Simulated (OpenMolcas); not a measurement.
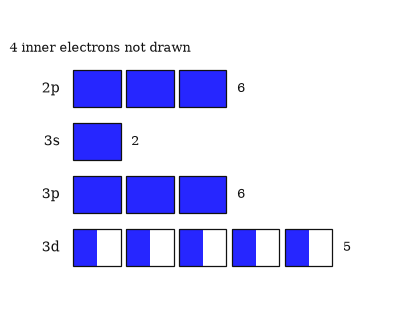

The outer shells of the leading configuration of the lowest level: a box for each of the 2l + 1 orbitals, shaded by the share of the shell that is filled, with the electron count at the right.

**Run report: Fe³⁺, multiconfigurational calculation (part 1 of 2)**

System: Fe³⁺, among 4 point charges of −2 e at 2.14 Å, square (D4h), whose field is part of the energies.
Method: state-averaged CASSCF, active space 5 electrons in the shell 3d, basis ANO-RCC-VDZP, DKH2 scalar Hamiltonian, spin-orbit coupling by RASSI with atomic mean-field integrals (OpenMolcas).

## Input file
```
&GATEWAY
Coord
1

Fe 0.0 0.0 0.0
Basis=ANO-RCC-VDZP
Group=XYZ
NoMove
AngMom=0.0 0.0 0.0
AMFI
XField
2 Angstrom 0
2.140000 0.000000 0.000000 -2.000000
0.000000 2.140000 0.000000 -2.000000
&SEWARD
&RASSCF
FileOrb=start.orb
Symmetry=1
Spin=6
nActEl=5 0 0
Inactive=3 6
Ras2=5 0
CIRoot=1 1 1
SDav=1
CIMx=300
Iter=120 100
PrWF=0.3
OrbListing=Nothing
MaxOrb=0
>>> COPY $Project.JobIph JOB001
&RASSCF
FileOrb=start.orb
Symmetry=1
Spin=4
nActEl=5 0 0
Inactive=3 6
Ras2=5 0
CIRoot=24 24 1
SDav=24
CIMx=300
Iter=120 100
PrWF=0.3
OrbListing=Nothing
MaxOrb=0
>>> COPY $Project.JobIph JOB002
&RASSCF
FileOrb=start.orb
Symmetry=1
Spin=2
nActEl=5 0 0
Inactive=3 6
Ras2=5 0
CIRoot=75 75 1
SDav=75
CIMx=300
Iter=120 100
PrWF=0.3
OrbListing=Nothing
MaxOrb=0
>>> COPY $Project.JobIph JOB003
&RASSI
NrOfJobIphs=3 1 24 75
1
1 2 3 4 5 6 7 8 9 10 11 12 13 14 15 16 17 18 19 20 21 22 23 24
1 2 3 4 5 6 7 8 9 10 11 12 13 14 15 16 17 18 19 20 21 22 23 24 25 26 27
28 29 30 31 32 33 34 35 36 37 38 39 40 41 42 43 44 45 46 47 48 49 50 51
52 53 54 55 56 57 58 59 60 61 62 63 64 65 66 67 68 69 70 71 72 73 74 75
IphNames
JOB001
JOB002
JOB003
EJob
SpinOrbit
DIPRint=1.0
SOCoupling=1000.0
Subsets=2
Property=9
'ANGMOM' 1 'ANGMOM' 2 'ANGMOM' 3 'MLTPL  1' 1 'MLTPL  1' 2 'MLTPL  1' 3
'AMFI' 1 'AMFI' 2 'AMFI' 3
SOProperty=3
'ANGMOM' 1 'ANGMOM' 2 'ANGMOM' 3
```

The file start.orb holds starting orbitals from an earlier step. A driver script formed the levels outside the program, from RASSI's spin-orbit matrix and the active-space energies, averaged over the components of each term or state.

Hardware: 1 thread of Arm Neoverse V1, 24 GiB of memory available, shared host.

Command:
```bash
OMP_NUM_THREADS=1 MOLCAS_MEM=1689 MOLCAS_PROJECT=a pymolcas a.inp > a.log  # once for each step of the input, in one work folder
```

## Log (extracts)
```
--- SEWARD ---
Basis set label: FE.ANO-RCC...5S4P2D1F.

      Electronic valence basis set:
      ------------------
      Associated Effective Charge  26.000000 au
      Associated Actual Charge     26.000000 au
      Nuclear Model: Point charge

      Shell  nPrim  nBasis  Cartesian Spherical Contaminant
         s      21       5        X
         p      15       4        X
         d      10       2                 X
         f       6       1                 X
                  Relativistic Douglas-Kroll-Hess integrals:
                    - DKH order of Hamiltonian: 2
                    - DKH order of Properties : 0
                  Atomic mean-field integrals
--- RASSCF ---
Wave function specifications:
      -----------------------------

      Number of closed shell electrons          18
      Number of electrons in active shells       5
      Max number of holes in RAS1 space          0
      Max nr of electrons in RAS3 space          0
      Number of inactive orbitals                9
      Number of active orbitals                  5
      Number of secondary orbitals              20
      Spin quantum number                      2.5
      State symmetry                             1
Orbital specifications:
      -----------------------

      Symmetry species                           1   2
                                                ag  au
      Frozen orbitals                            0   0
      Inactive orbitals                          3   6
      Active orbitals                            5   0
      RAS1 orbitals                              0   0
      RAS2 orbitals                              5   0
      RAS3 orbitals                              0   0
      Secondary orbitals                         7  13
      Deleted orbitals                           0   0
      Number of basis functions                 15  19
      Number of CSFs                             1
      Number of root(s) required                 1
      Iter CI   SX   CI       RASSCF       Energy    max ROT     max BLB   max BLB  Level Ln srch  Step   QN
          iter iter root      energy       change     param      element    value   shift minimum  type update
 Nr of preliminary CI iterations:   1
      Total energies have been shifted. Add                -1000.00 au
        1   1    7    1  -275.12677634    0.00E+00  -1.99E-01*   8  15 1  4.16E-01*  0.00   0.00    SX    NO
        2   1    7    1  -275.38122677   -2.54E-01* -6.93E-02    6  12 2  2.86E-01*  0.14   0.00    SX    NO
        3   1    6    1  -275.40859764   -2.74E-02*  4.43E-02    4  10 2 -9.85E-02*  0.00   0.00    SX    NO
        4   1    7    1  -275.41442412   -5.83E-03* -2.84E-02    6  12 2  6.96E-02*  0.07   0.00    SX    NO
        5   1    6    1  -275.41689422   -2.47E-03* -1.08E-02    5  11 2 -4.23E-02*  0.01   0.61    QN   YES
        6   1    6    1  -275.41853049   -1.64E-03* -1.44E-03    4  10 2 -1.60E-03*  0.03   1.03    QN   YES
        7   1    5    1  -275.41853257   -2.07E-06*  7.08E-04    6  10 1  5.85E-04*  0.03   0.70    QN   YES
        8   1    4    1  -275.41853320   -6.31E-07*  4.14E-05    6  12 2  5.31E-05   0.03   0.96    QN   YES
        9   1    4    1  -275.41853320   -3.45E-09  -2.34E-06    4  10 2 -6.52E-06   0.03   0.92    QN   YES
      Convergence after  9 iterations
       10   1    4    1  -275.41853320   -3.23E-11  -2.34E-06    6  12 2  2.31E-07   0.03   0.92    QN   YES
      Natural orbitals and occupation numbers for root  1
      sym 1:   1.000000   1.000000   1.000000   1.000000   1.000000
::    RASSCF root number  1 Total energy:  -1275.41853320
--- RASSCF ---
Wave function specifications:
      -----------------------------

      Number of closed shell electrons          18
      Number of electrons in active shells       5
      Max number of holes in RAS1 space          0
      Max nr of electrons in RAS3 space          0
      Number of inactive orbitals                9
      Number of active orbitals                  5
      Number of secondary orbitals              20
      Spin quantum number                      1.5
      State symmetry                             1
Orbital specifications:
      -----------------------

      Symmetry species                           1   2
                                                ag  au
      Frozen orbitals                            0   0
      Inactive orbitals                          3   6
      Active orbitals                            5   0
      RAS1 orbitals                              0   0
      RAS2 orbitals                              5   0
      RAS3 orbitals                              0   0
      Secondary orbitals                         7  13
      Deleted orbitals                           0   0
      Number of basis functions                 15  19
      Number of CSFs                            24
      Number of root(s) required                24
      Iter CI   SX   CI       RASSCF       Energy    max ROT     max BLB   max BLB  Level Ln srch  Step   QN
          iter iter root      energy       change     param      element    value   shift minimum  type update
 Nr of preliminary CI iterations:   1
      Total energies have been shifted. Add                -1000.00 au
        1   1    6    0  -275.20210866    0.00E+00   1.82E-02    8  15 1 -2.41E-02*  0.02   0.00    SX    NO
        2   1    6    0  -275.20320676   -1.10E-03* -9.07E-03    5  11 2 -2.54E-02*  0.00   0.00    SX    NO
        3   1    6    0  -275.20343820   -2.31E-04* -6.78E-03    5  11 2  1.40E-02*  0.01   0.00    SX    NO
        4   1    6    0  -275.20354063   -1.02E-04* -4.86E-03    4  12 2 -9.99E-03*  0.00   0.00    SX    NO
        5   1    6    0  -275.20358878   -4.82E-05* -1.98E-03    4  12 2  6.83E-03*  0.00   0.59    LS   YES
        6   1    4    0  -275.20363382   -4.50E-05* -2.25E-04    6  10 1 -1.16E-04*  0.00   1.01    QN   YES
        7   1    4    0  -275.20363384   -1.91E-08*  8.15E-05    6  10 1  6.58E-05   0.00   0.65    QN   YES
        8   1    2    0  -275.20363384   -8.30E-09  -1.83E-07    6  10 2 -2.23E-06   0.00   1.00    QN   YES
      Convergence after  8 iterations
        9   1    2    0  -275.20363384    0.00E+00  -1.83E-07    5  11 2 -1.96E-07   0.00   1.00    QN   YES
      Natural orbitals and occupation numbers for root  1
      sym 1:   1.000000   1.000000   1.468716   1.000000   0.531284
      Natural orbitals and occupation numbers for root  2
      sym 1:   1.486090   1.073815   1.001323   0.925648   0.513123
      Natural orbitals and occupation numbers for root  3
      sym 1:   0.925648   1.486090   1.073815   1.001323   0.513123
::    RASSCF root number  1 Total energy:  -1275.25961628
::    RASSCF root number  2 Total energy:  -1275.25861875
::    RASSCF root number  3 Total energy:  -1275.25861875
::    RASSCF root number  4 Total energy:  -1275.25613119
::    RASSCF root number  5 Total energy:  -1275.25267606
::    RASSCF root number  6 Total energy:  -1275.25267606
::    RASSCF root number  7 Total energy:  -1275.25063893
::    RASSCF root number  8 Total energy:  -1275.24972286
::    RASSCF root number  9 Total energy:  -1275.24663679
::    RASSCF root number 10 Total energy:  -1275.23977686
::    RASSCF root number 11 Total energy:  -1275.23977686
::    RASSCF root number 12 Total energy:  -1275.22094418
::    RASSCF root number 13 Total energy:  -1275.21855721
::    RASSCF root number 14 Total energy:  -1275.21773297
::    RASSCF root number 15 Total energy:  -1275.20561357
::    RASSCF root number 16 Total energy:  -1275.19644246
::    RASSCF root number 17 Total energy:  -1275.19644246
::    RASSCF root number 18 Total energy:  -1275.13508673
::    RASSCF root number 19 Total energy:  -1275.12851862
::    RASSCF root number 20 Total energy:  -1275.12851862
::    RASSCF root number 21 Total energy:  -1275.12120301
::    RASSCF root number 22 Total energy:  -1275.12081367
::    RASSCF root number 23 Total energy:  -1275.12081367
::    RASSCF root number 24 Total energy:  -1275.11163569
--- RASSCF ---
Wave function specifications:
      -----------------------------

      Number of closed shell electrons          18
      Number of electrons in active shells       5
      Max number of holes in RAS1 space          0
      Max nr of electrons in RAS3 space          0
      Number of inactive orbitals                9
      Number of active orbitals                  5
      Number of secondary orbitals              20
      Spin quantum number                      0.5
      State symmetry                             1
Orbital specifications:
      -----------------------

      Symmetry species                           1   2
                                                ag  au
      Frozen orbitals                            0   0
      Inactive orbitals                          3   6
      Active orbitals                            5   0
      RAS1 orbitals                              0   0
      RAS2 orbitals                              5   0
      RAS3 orbitals                              0   0
      Secondary orbitals                         7  13
      Deleted orbitals                           0   0
      Number of basis functions                 15  19
      Number of CSFs                            75
      Number of root(s) required                75
      Iter CI   SX   CI       RASSCF       Energy    max ROT     max BLB   max BLB  Level Ln srch  Step   QN
          iter iter root      energy       change     param      element    value   shift minimum  type update
 Nr of preliminary CI iterations:   1
      Total energies have been shifted. Add                -1000.00 au
        1   1    7    0  -275.07561390    0.00E+00   1.04E-02    6  13 1 -1.27E-02*  0.00   0.00    SX    NO
        2   1    6    0  -275.07600423   -3.90E-04* -5.46E-03    6  10 2 -1.57E-02*  0.00   0.00    SX    NO
        3   1    6    0  -275.07609294   -8.87E-05* -4.05E-03    6  10 2  8.82E-03*  0.00   0.00    SX    NO
        4   1    6    0  -275.07613245   -3.95E-05* -2.78E-03    4  12 2 -6.34E-03*  0.00   0.00    SX    NO
        5   1    6    0  -275.07615173   -1.93E-05* -1.13E-03    4  12 2  4.35E-03*  0.00   0.59    LS   YES
        6   1    4    0  -275.07616946   -1.77E-05* -6.28E-05    6  10 1 -3.28E-05   0.00   1.01    QN   YES
        7   1    4    0  -275.07616946   -2.10E-09   1.94E-05    6  10 1  1.49E-05   0.00   0.71    QN   YES
      Convergence after  7 iterations
        8   1    4    0  -275.07616946   -4.94E-10   1.94E-05    4  12 2 -1.00E-06   0.00   0.71    QN   YES
      Natural orbitals and occupation numbers for root  1
      sym 1:   0.538914   1.269113   1.269113   1.070338   0.852522
      Natural orbitals and occupation numbers for root  2
      sym 1:   0.548962   1.374105   1.047215   0.971449   1.058270
      Natural orbitals and occupation numbers for root  3
      sym 1:   0.548962   1.047215   1.374105   1.058270   0.971449
::    RASSCF root number  1 Total energy:  -1275.18435423
::    RASSCF root number  2 Total energy:  -1275.18418007
::    RASSCF root number  3 Total energy:  -1275.18418007
::    RASSCF root number  4 Total energy:  -1275.18352540
::    RASSCF root number  5 Total energy:  -1275.18285705
::    RASSCF root number  6 Total energy:  -1275.18185327
::    RASSCF root number  7 Total energy:  -1275.18185327
::    RASSCF root number  8 Total energy:  -1275.18156138
::    RASSCF root number  9 Total energy:  -1275.18112794
::    RASSCF root number 10 Total energy:  -1275.17956659
::    RASSCF root number 11 Total energy:  -1275.17956659
::    RASSCF root number 12 Total energy:  -1275.17778932
::    RASSCF root number 13 Total energy:  -1275.17777805
::    RASSCF root number 14 Total energy:  -1275.15906035
::    RASSCF root number 15 Total energy:  -1275.15513480
::    RASSCF root number 16 Total energy:  -1275.15513480
::    RASSCF root number 17 Total energy:  -1275.15302255
::    RASSCF root number 18 Total energy:  -1275.15268621
::    RASSCF root number 19 Total energy:  -1275.15065844
::    RASSCF root number 20 Total energy:  -1275.15065844
::    RASSCF root number 21 Total energy:  -1275.15037685
::    RASSCF root number 22 Total energy:  -1275.14651115
::    RASSCF root number 23 Total energy:  -1275.14651115
::    RASSCF root number 24 Total energy:  -1275.14411565
::    RASSCF root number 25 Total energy:  -1275.14318582
::    RASSCF root number 26 Total energy:  -1275.14178596
::    RASSCF root number 27 Total energy:  -1275.14124910
::    RASSCF root number 28 Total energy:  -1275.13933861
::    RASSCF root number 29 Total energy:  -1275.13933861
::    RASSCF root number 30 Total energy:  -1275.13572169
```

(Continued in part 2.) Outcome of the run: converged.

Run time: the OpenMolcas run behind this needed 28 s on one thread of Arm Neoverse V1. The machine was shared with other jobs, which can slow a run.
